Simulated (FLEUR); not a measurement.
## HfC: 5 runs along one coordinate

System: HfC (Fm-3m, 2 atoms in the cell).
Method: Kohn-Sham DFT of a periodic cell, LDA, all-electron, no spin polarisation (FLEUR MaX-R8.1 (later development tree)).

The 5 runs differ only in the geometry, by an even scaling of the cell at fixed fractional positions. The structure derives from an entry of the Crystallography Open Database.

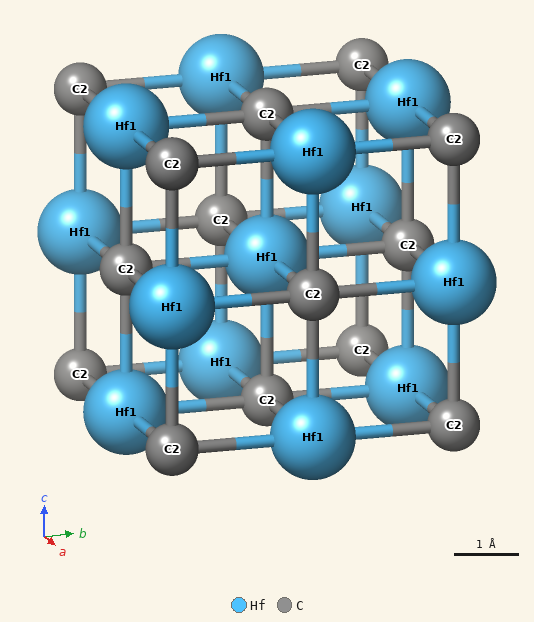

Figure 1. The structure of run 3 (ball-and-stick view of the cell 4 times as large as that of the calculation, set on its symmetry axes, seen slightly off an axis; atoms are numbered from 1 in the order of the input).

**Input of run 3**
```
<?xml version="1.0" encoding="UTF-8" standalone="no"?>
<fleurInput fleurInputVersion="0.39">
   <comment>
      HfC                                                                                                 
   </comment>
   <calculationSetup>
      <cutoffs Kmax="4.77" Gmax="14.8" GmaxXC="14.8" numbands="0"/>
      <scfLoop itmax="60" minDistance="0.00001" maxIterBroyd="15" imix="Anderson" alpha="0.05" precondParam="0.0" spinf="2.0" sdNocoIR="T"/>
      <coreElectrons ctail="T" frcor="F" kcrel="0" coretail_lmax="0"/>
      <xcFunctional name="vwn" relativisticCorrections="F"/>
      <magnetism jspins="1"/>
      <soc l_soc="F" theta="0.0" phi="0.0" spav="F"/>
      <expertModes spex="0" secvar="F"/>
      <geometryOptimization l_f="F" forcealpha="1.0" forcemix="BFGS" epsdisp="0.00001" epsforce="0.00001"/>
      <ldaU l_linMix="F" mixParam="0.05" spinf="1.0"/>
   </calculationSetup>
   <cell>
      <bzIntegration valenceElectrons="30.0" mode="hist" fermiSmearingEnergy="0.00183747">
         <kPointListSelection listName="default-1"/>
         <!-- k-points included here -->
         <xi:include xmlns:xi="http://www.w3.org/2001/XInclude" href="kpts.xml"> </xi:include>
      </bzIntegration>
      <!-- symmetry operations included here -->
      <xi:include xmlns:xi="http://www.w3.org/2001/XInclude" href="sym.xml"> </xi:include>
      <bulkLattice scale="1.0000000000">
         <bravaisMatrix>
            <row-1>    0.0000000000000000     4.3936132396950001     4.3936132396950001</row-1>
            <row-2>    4.3936132396950001     0.0000000000000000     4.3936132396950001</row-2>
            <row-3>    4.3936132396950001     4.3936132396950001     0.0000000000000000</row-3>
         </bravaisMatrix>
      </bulkLattice>
   </cell>
   <atomSpecies>
      <species name="Hafnium (Hf)" element="Hf" atomicNumber="72">
         <mtSphere radius="2.44" gridPoints="829" logIncrement="0.016"/>
         <atomicCutoffs lmax="10" lnonsphr="10"/>
         <electronConfig flipSpins="F">
            <coreConfig>(1s1/2) (2s1/2) (2p1/2) (2p3/2) (3s1/2) (3p1/2) (3p3/2) (4s1/2) (3d3/2) (3d5/2) (4p1/2) (4p3/2) (4d3/2) (4d5/2)</coreConfig>
            <valenceConfig>(5s1/2) (5p1/2) (5p3/2) (6s1/2) (4f5/2) (4f7/2) (5d3/2) (5d5/2)</valenceConfig>
            <stateOccupation state="(5d3/2)" spinUp="0.400000" spinDown="0.400000"/>
            <stateOccupation state="(5d5/2)" spinUp="0.600000" spinDown="0.600000"/>
         </electronConfig>
         <energyParameters s="6" p="6" d="5" f="4"/>
         <lo type="SCLO" l="0" n="5" eDeriv="0"/>
         <lo type="SCLO" l="1" n="5" eDeriv="0"/>
         <lo type="SCLO" l="2" n="5" eDeriv="2"/>
         <lo type="SCLO" l="3" n="4" eDeriv="2"/>
      </species>
      <species name="Carbon (C)" element="C" atomicNumber="6">
         <mtSphere radius="1.51" gridPoints="517" logIncrement="0.02"/>
         <atomicCutoffs lmax="8" lnonsphr="8"/>
         <electronConfig flipSpins="F">
            <coreConfig>(1s1/2)</coreConfig>
            <valenceConfig>(2s1/2) (2p1/2) (2p3/2)</valenceConfig>
            <stateOccupation state="(2p1/2)" spinUp="0.333333" spinDown="0.333333"/>
            <stateOccupation state="(2p3/2)" spinUp="0.666667" spinDown="0.666667"/>
         </electronConfig>
         <energyParameters s="2" p="2" d="3" f="4"/>
         <lo type="SCLO" l="0" n="2" eDeriv="2"/>
         <lo type="SCLO" l="1" n="2" eDeriv="2"/>
         <lo type="SCLO" l="2" n="3" eDeriv="2"/>
      </species>
   </atomSpecies>
   <atomGroups>
      <atomGroup species="Hafnium (Hf)">
         <relPos label="                   1">1.000/2.000 1.000/2.000 1.000/2.000</relPos>
         <force calculate="T" relaxXYZ="TTT"/>
      </atomGroup>
      <atomGroup species="Carbon (C)">
         <relPos label="                   2">.0000000000 .0000000000 .0000000000</relPos>
         <force calculate="T" relaxXYZ="TTT"/>
      </atomGroup>
   </atomGroups>
   <output dos="F" band="F" slice="F">
      <checks vchk="F" cdinf="F"/>
      <bandDOS minEnergy="-.5*Htr" maxEnergy="0.5*Htr" sigma="0.015" storeEVData="T"/>
      <vacuumDOS vacdos="F" integ="F" star="F" nstars="0" locx1="0.0" locy1="0.0" locx2="0.0" locy2="0.0" nstm="0" tworkf="0.0"/>
      <unfoldingBand unfoldBand="F" supercellX="1" supercellY="1" supercellZ="1"/>
      <plotting iplot="0" polar="F">
         <plot TwoD="T" vec1="  1.0  0.0  0.0" vec2="  0.0  1.0  0.0" vec3="  0.0  0.0  1.0" zero="  0.0  0.0  0.0" file="plot"/>
      </plotting>
      <chargeDensitySlicing numkpt="0" minEigenval="0.0" maxEigenval="0.0" nnne="0" pallst="F"/>
      <specialOutput eonly="F"/>
      <moessbauerParams electricFieldGradient="T" isomerShift="T" coreHyperfine="T" valenceHyperfine="T"/>
      <magneticCircularDichroism mcd="F" energyLo="-10.0" energyUp="0.0"/>
   </output>
  <!-- We include the file relax.xml here to enable relaxations (see documentation) -->
  <xi:include xmlns:xi="http://www.w3.org/2001/XInclude" href="relax.xml"> <xi:fallback/> </xi:include>
</fleurInput>
```

Command:
```bash
inpgen -f crystal.txt -profile fastHighL; fleur_MPI
```

Lattice vectors (Å) and fractional positions of run 3:
```
   0.000000    2.325000    2.325000
   2.325000    0.000000    2.325000
   2.325000    2.325000    0.000000
Hf  0.500000  0.500000  0.500000
C   0.000000  0.000000  0.000000
```

Run 2 has the same physical settings and fractional positions; its lattice vectors (Å) are:
```
   0.000000    2.293577    2.293577
   2.293577    0.000000    2.293577
   2.293577    2.293577    0.000000
```

**Results, with one run withheld**

```tsv
run	volume per atom (Å³)	free energy per atom, from the lowest run given (meV)
1	11.814	0.00
2	12.065	?
3	12.568	22.61
4	13.071	72.46
5	13.322	105.86
```

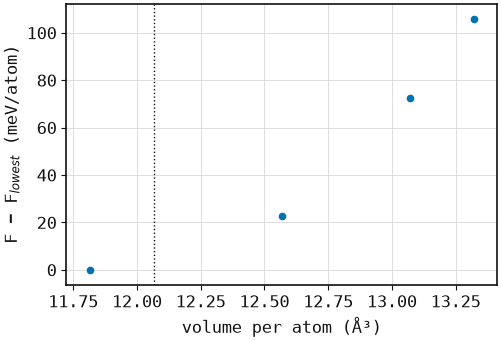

Figure 2. Free energy per atom of the runs given; the dotted line marks run 2.

Fit the runs given and predict run 2.

A quadratic polynomial in V^(−2/3) (the Birch–Murnaghan form), fitted to the 4 runs given, misses them by at most 0.04 meV per atom. With x = V^(−2/3) − 0.18398 Å⁻², it reads F = 30.885 − 8795.9 x + 6.0068e+05 x² (meV per atom). At run 2 it gives −0.45 meV per atom, and the run itself gives −0.43. The fit has its minimum at 11.951 Å³ per atom, where V d²F/dV² gives 262 GPa: the bulk modulus at this level, since symmetry fixes the shape and the positions.

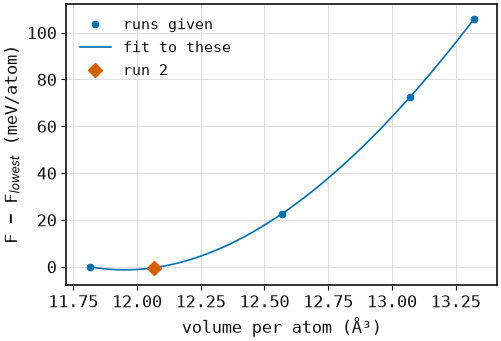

Figure 3. The fit and the withheld run.

**Output (run 2)**
```
Welcome to FLEUR        (www.flapw.de)
      MaX-Release 8.1          (www.max-centre.eu)

 ========== k-point set info ==========
 Selected k-point list: default-1
 k-point list type: mesh
 10 x 10 x 10
 Number of k points: 47

 ------------Calculation Setup---------------------------
 Number of MPI-tasks      :            1
 Number of PE/node        :            1
 Number of OMP-threads    :            1
 Most efficient MPI parallelization for:
           1          47
 Additional eigenvalue parallelization possible
 Number of basis functions:          363
 Approximate size of matrices (H+S) per k-point:         0.002 GB
 --------------------------------------------------------

 Iteration:     1   Distance:      25.07726151 me/bohr^3

 Iteration:     2   Distance:      21.02000796 me/bohr^3

 Iteration:     3   Distance:       7.70160809 me/bohr^3

 Iteration:     4   Distance:       5.46626689 me/bohr^3

 Iteration:     5   Distance:       3.63646206 me/bohr^3

 Iteration:     6   Distance:       0.80028083 me/bohr^3

 Iteration:     7   Distance:       0.32551171 me/bohr^3

 Iteration:     8   Distance:       0.16860720 me/bohr^3

 Iteration:     9   Distance:       0.05806321 me/bohr^3

 Iteration:    10   Distance:       0.00808011 me/bohr^3

 Iteration:    11   Distance:       0.01720444 me/bohr^3

 Iteration:    12   Distance:       0.00165869 me/bohr^3

 Iteration:    13   Distance:       0.00039867 me/bohr^3

 Iteration:    14   Distance:       0.00003904 me/bohr^3

 Iteration:    15   Distance:       0.00000759 me/bohr^3

 ********************************************************************
 Run finished successfully
 Stop message:
   all done
 ********************************************************************
```

Notes: Spin–orbit coupling is left out, which matters for Hf.

Time and hardware: 5 timed runs behind this (LDA equation of state; inputs of 2 atoms) needed 36 to 46 s of wall time each (median 38 s), on one thread of Arm Neoverse V2. The hosts were shared, so the times are rough.
